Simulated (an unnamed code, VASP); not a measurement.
# Cross-check of LiTi8Te16 between VASP and the unnamed code

One calculation is typed for both programs; each brings its own data sets and cutoff. How far apart do they land? The structure shown is the end of the VASP relaxation below.

Calculated with the unnamed code; plane waves, with VASP 6.6.1 beside it; single point at PBE.

## Step 1: Starting point

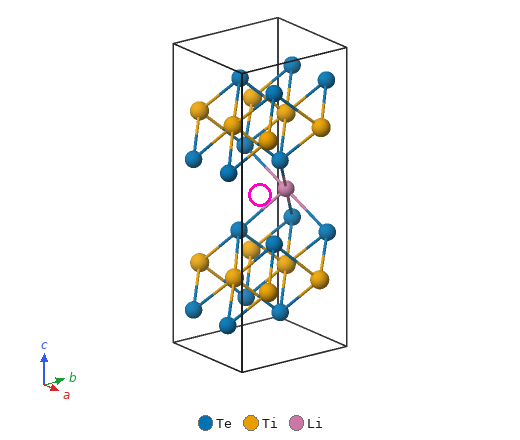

The cell as given, slightly off an axis (tellurium blue, titanium orange, lithium pink). A ring marks the centre wherever it is empty. Some periodic images of atoms are drawn too.

The cell holds 25 atoms: 16 Te, 8 Ti and 1 Li. Its edges and angles: a = 7.588 Å, b = 7.588 Å, c = 13.227 Å, α = 90.0°, β = 90.0°, γ = 120.0°. It derives from TiTe2. Nearest the centre at fractional (0.000, 0.250, 0.250): Li25 at 1.89 Å, Te1 at 2.00 Å, Te13 at 2.01 Å, Te7 at 3.32 Å, Te9 at 3.33 Å, Te5 at 3.36 Å, Te11 at 3.38 Å, Ti20 at 3.84 Å.

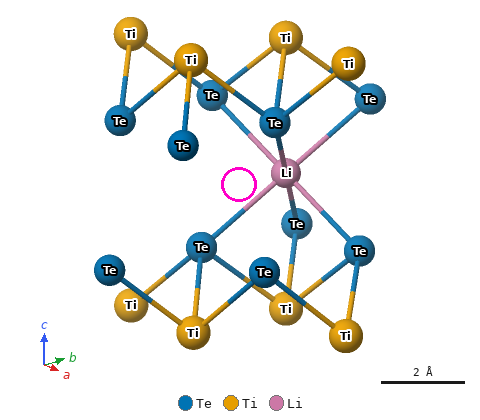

The atoms within 5 Å of the centre. A ring marks the centre wherever it is empty.

## Step 2: VASP: relaxation, PBE

This run makes the geometry at which the two programs are then compared.

Lines of VASP's logs that name or quote its potential files are left out.

INCAR reads:

```
SYSTEM = LiTi8Te16
PREC = Normal
ENCUT = 280
EDIFF = 1E-05
NELM = 120
ISMEAR = 1
SIGMA = 0.15
LREAL = Auto
ALGO = Fast
GGA = PE
NBANDS = 84
LASPH = .TRUE.
LORBIT = 11
LWAVE = .FALSE.
LCHARG = .FALSE.
KPAR = 3
IBRION = 2
NSW = 60
ISIF = 2
EDIFFG = -0.05
POTIM = 0.4
MAXMIX = 40
ISYM = 0
```

POSCAR reads:

```
LiTi8Te16
1.0
    7.5877981536      0.0000000000      0.0000000000
   -3.7938990768      6.5712259598      0.0000000000
    0.0000000000      0.0000000000     13.2271116712
Te Ti Li
16 8 1
Direct
    0.1685027004      0.3322826445      0.3695363208
    0.1656982440      0.3319764233      0.8729492232
    0.1646952426      0.8283697262      0.3699697566
    0.1700306243      0.8354022472      0.8708088206
    0.6673419698      0.3346894686      0.3724851469
    0.6693665915      0.3341139659      0.8716335132
    0.6675910068      0.8365465627      0.3683735030
    0.6663514165      0.8334337716      0.8696217049
    0.3332194566      0.1646844459      0.1295271581
    0.3340206044      0.1687032827      0.6300660496
    0.3330100030      0.6640013463      0.1259333827
    0.3377855591      0.6663279409      0.6271819603
    0.8334222806      0.1660840924      0.1295115802
    0.8334436855      0.1667085144      0.6271426248
    0.8329977020      0.6635200188      0.1292299574
    0.8350298982      0.6620261748      0.6244940503
    0.0055033310      0.0077547107     -0.0015134443
   -0.0024003126      0.0017925694      0.4987287904
   -0.0018635477      0.4989404794      0.0008044116
   -0.0006454221      0.5008457565      0.4997330736
    0.4972868997     -0.0009734143     -0.0014370479
    0.4983068883     -0.0034205679      0.4983474935
    0.5037593406      0.4998381300     -0.0000815023
    0.5007078589      0.4987190914      0.4996544440
    0.0015503881      0.5008595530      0.2482470901
```

KPOINTS reads:

```
Automatic mesh
0
Gamma
3 3 2
0 0 0
```

PAW data sets: Te, Ti and Li (PBE family, release 64).

The run is started by

```bash
mpirun -np 3 vasp_std
```

Numbers of over 12 decimals in the logs are rounded to 6 here.

The log of the run:

```text
[banner, memory and clock lines left out]
running    3 mpi-ranks, on    1 nodes
 distrk:  each k-point on    1 cores,    3 groups
 distr:  one band on    1 cores,    1 groups

 POSCAR found type information on POSCAR TeTiLi
 POSCAR found :  3 types and      25 ions
 LDA part: xc-table for (Slater+PW92), standard interpolation
 POSCAR, INCAR and KPOINTS ok, starting setup
 FFT: planning ... GRIDC
 FFT: planning ... GRID_SOFT
 FFT: planning ... GRID
 WAVECAR not read
 entering main loop
       N       E                     dE             d eps       ncg     rms          rms(c)
DAV:   1     0.641027913525E+03    0.64103E+03   -0.30059E+04  1688   0.773E+02
DAV:   2    -0.220461520376E+02   -0.66307E+03   -0.63582E+03  1700   0.211E+02
DAV:   3    -0.144313688800E+03   -0.12227E+03   -0.11711E+03  2328   0.826E+01
DAV:   4    -0.150535700044E+03   -0.62220E+01   -0.61277E+01  2104   0.206E+01
DAV:   5    -0.150717699132E+03   -0.18200E+00   -0.18173E+00  2160   0.429E+00    0.373E+01
RMM:   6    -0.146172466358E+03    0.45452E+01   -0.27452E+02  1864   0.426E+01    0.229E+01
RMM:   7    -0.132109686587E+03    0.14063E+02   -0.90661E+01  1697   0.319E+01    0.192E+01
RMM:   8    -0.135047981688E+03   -0.29383E+01   -0.41412E+01  1745   0.125E+01    0.952E+00
RMM:   9    -0.132953428237E+03    0.20946E+01   -0.79168E+00  1706   0.823E+00    0.714E+00
RMM:  10    -0.131969738984E+03    0.98369E+00   -0.33368E+00  1720   0.458E+00    0.350E+00
RMM:  11    -0.131902415433E+03    0.67324E-01   -0.17712E+00  1852   0.260E+00    0.194E+00
RMM:  12    -0.131904803601E+03   -0.23882E-02   -0.60744E-01  1926   0.170E+00    0.102E+00
RMM:  13    -0.131901989117E+03    0.28145E-02   -0.11293E-01  1790   0.845E-01    0.899E-01
RMM:  14    -0.131890429798E+03    0.11559E-01   -0.91590E-02  1717   0.847E-01    0.466E-01
RMM:  15    -0.131889223575E+03    0.12062E-02   -0.21375E-02  1758   0.393E-01    0.248E-01
RMM:  16    -0.131888548234E+03    0.67534E-03   -0.53986E-03  1870   0.184E-01    0.202E-01
RMM:  17    -0.131888183669E+03    0.36457E-03   -0.18205E-03  1779   0.113E-01    0.128E-01
RMM:  18    -0.131888188994E+03   -0.53248E-05   -0.49347E-04  1822   0.599E-02    0.991E-02
RMM:  19    -0.131888089990E+03    0.99004E-04   -0.70190E-04  1834   0.698E-02    0.382E-02
RMM:  20    -0.131888098644E+03   -0.86545E-05   -0.31284E-04  1772   0.364E-02    0.254E-02
RMM:  21    -0.131888101010E+03   -0.23656E-05   -0.35110E-05  1277   0.166E-02
   1 F= -.13188810E+03 E0= -.13187983E+03  d E =-.131888E+03
[... from here on, the cycles between the ionic steps are left out ...]
   2 F= -.13195834E+03 E0= -.13194982E+03  d E =-.702402E-01
   3 F= -.13200607E+03 E0= -.13199743E+03  d E =-.117969E+00
   5 F= -.13202685E+03 E0= -.13201845E+03  d E =-.207822E-01
   6 F= -.13202717E+03 E0= -.13201881E+03  d E =-.210982E-01
   7 F= -.13203591E+03 E0= -.13202751E+03  d E =-.874411E-02
   8 F= -.13203935E+03 E0= -.13203091E+03  d E =-.121790E-01
   9 F= -.13203952E+03 E0= -.13203107E+03  d E =-.123510E-01
  10 F= -.13204471E+03 E0= -.13203629E+03  d E =-.519313E-02
  11 F= -.13204591E+03 E0= -.13203757E+03  d E =-.639421E-02
  12 F= -.13205022E+03 E0= -.13204194E+03  d E =-.431096E-02
  13 F= -.13205220E+03 E0= -.13204401E+03  d E =-.628717E-02
  14 F= -.13205234E+03 E0= -.13204418E+03  d E =-.643067E-02
 curvature:  -7.30 expect dE=-0.111E-01 dE for cont linesearch -0.330E-05
 trial: gam= 0.59960 g(F)=  0.152E-02 g(S)=  0.000E+00 ort = 0.453E-04 (trialstep = 0.337E+01)
 search vector abs. value=  0.321E-02
 bond charge predicted
       N       E                     dE             d eps       ncg     rms          rms(c)
DAV:   1    -0.132052377725E+03   -0.36994E-04   -0.76104E-01  1680   0.210E+00    0.452E-01
RMM:   2    -0.132054790512E+03   -0.24128E-02   -0.30664E-02  1687   0.492E-01    0.213E-01
RMM:   3    -0.132054984588E+03   -0.19408E-03   -0.48121E-03  1728   0.217E-01    0.145E-01
RMM:   4    -0.132055065678E+03   -0.81090E-04   -0.13024E-03  1900   0.104E-01    0.151E-01
RMM:   5    -0.132055059118E+03    0.65603E-05   -0.26519E-04  1738   0.566E-02    0.115E-01
RMM:   6    -0.132055034323E+03    0.24795E-04   -0.18461E-04  1723   0.368E-02    0.626E-02
RMM:   7    -0.132055030952E+03    0.33710E-05   -0.42406E-05  1376   0.240E-02
  15 F= -.13205503E+03 E0= -.13204683E+03  d E =-.268639E-02
 trial-energy change:   -0.002686  1 .order   -0.002812   -0.005220   -0.000405
 step:   3.7089(harm=  3.6497)  dis= 0.01109  next Energy=  -132.055051 (dE=-0.271E-02)
 reached required accuracy - stopping structural energy minimisation
```

Hardware: 3 MPI ranks of AMD EPYC 9R45 (Zen 5), shared host.

OUTCAR, selected parts (step 2):

```text
ion  position               nearest neighbor table
   1  0.169  0.332  0.370-  25 2.73  18 2.76  24 2.78  20 2.81
   2  0.166  0.332  0.873-  17 2.70  19 2.77  23 2.78
   3  0.165  0.828  0.370-  25 2.69  20 2.75  22 2.77  18 2.81
   4  0.170  0.835  0.871-  21 2.73  17 2.78  19 2.80
   5  0.667  0.335  0.372-  25 2.74  24 2.75  20 2.76  22 2.78
   6  0.669  0.334  0.872-  19 2.75  23 2.76  21 2.77
   7  0.668  0.837  0.368-  22 2.76  18 2.77  24 2.82
   8  0.666  0.833  0.870-  21 2.78  23 2.79  17 2.81
   9  0.333  0.165  0.130-  17 2.76  21 2.77  23 2.79
  10  0.334  0.169  0.630-  24 2.77  18 2.81  22 2.81
  11  0.333  0.664  0.126-  25 2.71  19 2.75  23 2.76  21 2.77
  12  0.338  0.666  0.627-  24 2.75  22 2.76  20 2.79
  13  0.833  0.166  0.130-  25 2.70  19 2.77  17 2.78  21 2.81
  14  0.833  0.167  0.627-  18 2.75  20 2.77  22 2.78
  15  0.833  0.664  0.129-  25 2.69  19 2.75  23 2.76  17 2.85
  16  0.835  0.662  0.624-  20 2.70  24 2.75  18 2.78
  17  0.006  0.008  0.998-   2 2.70   9 2.76  13 2.78   4 2.78   8 2.81  15 2.85
  18  0.998  0.002  0.499-  14 2.75   1 2.76   7 2.77  16 2.78  10 2.81   3 2.81
  19  0.998  0.499  0.001-  15 2.75  11 2.75   6 2.75  13 2.77   2 2.77   4 2.80
  20  0.999  0.501  0.500-  16 2.70   3 2.75   5 2.76  14 2.77  12 2.79   1 2.81
  21  0.497  0.999  0.999-   4 2.73   6 2.77  11 2.77   9 2.77   8 2.78  13 2.81
  22  0.498  0.997  0.498-  12 2.76   7 2.76   3 2.77   5 2.78  14 2.78  10 2.81
  23  0.504  0.500  1.000-  15 2.76   6 2.76  11 2.76   2 2.78   8 2.79   9 2.79
  24  0.501  0.499  0.500-   5 2.75  16 2.75  12 2.75  10 2.77   1 2.78   7 2.82
  25  0.002  0.501  0.248-  15 2.69   3 2.69  13 2.70  11 2.71   1 2.73   5 2.74

 Found     10 irreducible k-points:

   k-points           NKPTS =     10   k-points in BZ     NKDIM =     10   number of bands    NBANDS=     84

   dimension x,y,z NGX =    32 NGY =   32 NGZ =   54
   dimension x,y,z NGXF=    64 NGYF=   64 NGZF=  108

   ENCUT  =  280.0 eV  20.58 Ry    4.54 a.u.  10.35 10.35 18.05*2*pi/ulx,y,z

   NELECT =     129.0000    total number of electrons

 k-points in reciprocal lattice and weights: Automatic mesh
   0.00000000  0.00000000  0.00000000       0.056
   0.33333333  0.00000000  0.00000000       0.111
   0.00000000  0.33333333  0.00000000       0.111
  -0.33333333  0.33333333  0.00000000       0.111
   0.33333333  0.33333333  0.00000000       0.111
   0.00000000  0.00000000  0.50000000       0.056
   0.33333333  0.00000000  0.50000000       0.111
   0.00000000  0.33333333  0.50000000       0.111
  -0.33333333  0.33333333  0.50000000       0.111
   0.33333333  0.33333333  0.50000000       0.111

 average (electrostatic) potential at core
       1 -88.6830       2 -88.6478       3 -88.6841       4 -88.6488       5 -88.6846
       6 -88.6466       7 -88.6272       8 -88.6306       9 -88.6276      10 -88.6320
      11 -88.6840      12 -88.6474      13 -88.6814      14 -88.6473      15 -88.6820
      16 -88.6498      17 -24.9386      18 -24.9380      19 -24.9598      20 -24.9601
      21 -24.9389      22 -24.9363      23 -24.9370      24 -24.9388      25 -25.1212

 E-fermi :   5.5260

 k-point     1 :       0.0000    0.0000    0.0000
  band No.  band energies     occupation
    ...
     61       5.2363      2.01980
     62       5.2370      2.02011
     63       5.5038      1.24761
     64       5.5140      1.13595
     65       5.5149      1.12563
     66       5.8299     -0.01471
     67       5.8394     -0.01186
     68       5.8561     -0.00794
     69       5.8564     -0.00789
     70       5.8671     -0.00599
    ...

 k-point     2 :       0.3333    0.0000    0.0000
  band No.  band energies     occupation
    ...
     61       4.7892      2.00000
     62       5.1355      2.00144
     63       5.1979      2.00833
     64       5.5056      1.22848
     65       5.5260      1.00045
     66       5.5918      0.33101
     67       5.7565     -0.05200
     68       5.9246     -0.00112
     69       5.9450     -0.00057
     70       5.9533     -0.00043
    ...

 k-point     3 :       0.0000    0.3333    0.0000
  band No.  band energies     occupation
    ...
     61       4.7887      2.00000
     62       5.1355      2.00144
     63       5.1980      2.00834
     64       5.5055      1.22916
     65       5.5265      0.99465
     66       5.5914      0.33452
     67       5.7562     -0.05219
     68       5.9244     -0.00112
     69       5.9451     -0.00057
     70       5.9541     -0.00041
    ...

  Total        1.3566665      1.3142919      4.3729859     -0.0177984     -0.0206064     -0.0275138
  in kB        3.2957669      3.1928258     10.6233496     -0.0432380     -0.0500595     -0.0668397
  external PRESSURE =       5.7039808 kB  Pullay stress =       0.0000000 kB

  energy-cutoff  :      280.00
  volume of cell :      659.52
      direct lattice vectors                 reciprocal lattice vectors
     7.587798154  0.000000000  0.000000000     0.131790538  0.076089303  0.000000000
    -3.793899077  6.571225960  0.000000000     0.000000000  0.152178605  0.000000000
     0.000000000  0.000000000 13.227111671     0.000000000  0.000000000  0.075602295

 POSITION                                       TOTAL-FORCE (eV/Angst)
 -----------------------------------------------------------------------------------
      0.03764      2.16708      4.96966        -0.002212      0.002137     -0.018066
     -0.00202      2.19101     11.46253         0.000722      0.007775      0.016284
     -1.89129      5.51457      4.96642        -0.005315     -0.006429     -0.006393
     -1.88743      5.46793     11.45942         0.001790     -0.010241      0.026335
      3.76028      2.16580      4.96524         0.012385      0.015666     -0.000700
      3.80672      2.19702     11.46762         0.005648     -0.007553     -0.012570
      1.90389      5.47357      4.92590        -0.004441     -0.007240      0.008749
      1.90245      5.47493     11.48886         0.001823     -0.001618      0.033500
      1.90130      1.09381      1.66687         0.008497      0.006511     -0.005425
      1.90463      1.09149      8.33237        -0.000520     -0.000801     -0.018186
      0.04001      4.40212      1.62707         0.001060     -0.007429      0.026569
     -0.00200      4.37672      8.35413        -0.001620     -0.017777     -0.000981
      5.70180      1.05086      1.62683        -0.011464      0.015151      0.002863
      5.69672      1.10262      8.35402         0.003182     -0.006604      0.006954
      3.76375      4.39899      1.62660        -0.002092      0.003227      0.013384
      3.80410      4.37465      8.35743         0.004079     -0.008379      0.005309
      0.03913      0.01271     13.15778        -0.016833      0.000721     -0.040983
      3.77101      6.54798      6.66383        -0.000703      0.016749      0.010063
     -1.88646      3.28608     13.17518        -0.011460     -0.003701     -0.018040
      5.69115      3.28390      6.64413         0.011503      0.005500      0.024405
      3.76804      0.01909     13.16005         0.011661     -0.002292     -0.039459
      0.03794      6.55260      6.66280        -0.013083     -0.000567      0.009239
      1.89886      3.24950     13.15843         0.009031      0.009700     -0.031355
      1.90072      3.31681      6.66309        -0.003138      0.000326      0.013309
     -1.89374      3.28398      3.29809         0.001500     -0.002831     -0.004805
 -----------------------------------------------------------------------------------
    total drift:                                0.040162     -0.037048      0.049108

  FREE ENERGIE OF THE ION-ELECTRON SYSTEM (eV)
  ---------------------------------------------------
  free  energy   TOTEN  =      -132.0550309518 eV

  energy  without entropy=     -132.0304151019  energy(sigma->0) =     -132.04682567

 reached required accuracy - stopping structural energy minimisation

 total charge
# of ion       s       p       d       tot
------------------------------------------
    1        1.375   2.026   0.036   3.436
    2        1.384   1.993   0.037   3.414
    3        1.375   2.026   0.036   3.436
    4        1.384   1.992   0.037   3.413
    5        1.375   2.026   0.036   3.436
    6        1.384   1.993   0.037   3.414
    7        1.383   1.994   0.035   3.412
    8        1.383   1.988   0.036   3.406
    9        1.383   1.995   0.036   3.413
   10        1.383   1.988   0.036   3.407
   11        1.375   2.026   0.036   3.437
   12        1.384   1.993   0.037   3.414
   13        1.375   2.025   0.036   3.436
   14        1.384   1.993   0.037   3.414
   15        1.375   2.026   0.036   3.436
   16        1.384   1.993   0.037   3.414
   17        0.388   0.580   2.386   3.353
   18        0.388   0.580   2.385   3.353
   19        0.382   0.568   2.370   3.320
   20        0.382   0.568   2.372   3.322
   21        0.387   0.579   2.385   3.352
   22        0.388   0.580   2.385   3.354
   23        0.388   0.580   2.385   3.352
   24        0.387   0.580   2.385   3.352
   25        0.088   0.170   0.000   0.258
--------------------------------------------------
tot         25.259  36.863  19.633  81.755

[... 3 further parts left out ...]
```

This run has no spin polarisation, although Ti can carry a moment. Its electron count is odd, so without a moment it is a metal by construction. The data set Ti keeps the semicore shell frozen, which is cheaper and a little less accurate.

(Part 1 of 2 ends here.)

[Lines on the potential files, build, host, timing and source positions are cut from VASP's logs without a mark.]

[Logs are printed without paths, hosts, clocks, repeated set-up lines and the standing remarks that a program may print on its own settings, such as how far it seeks lower states.]

[Hosts, paths, dates, database ids (printed as entryN), source tags and the programs' standing remarks are cut or masked in the printed files.]
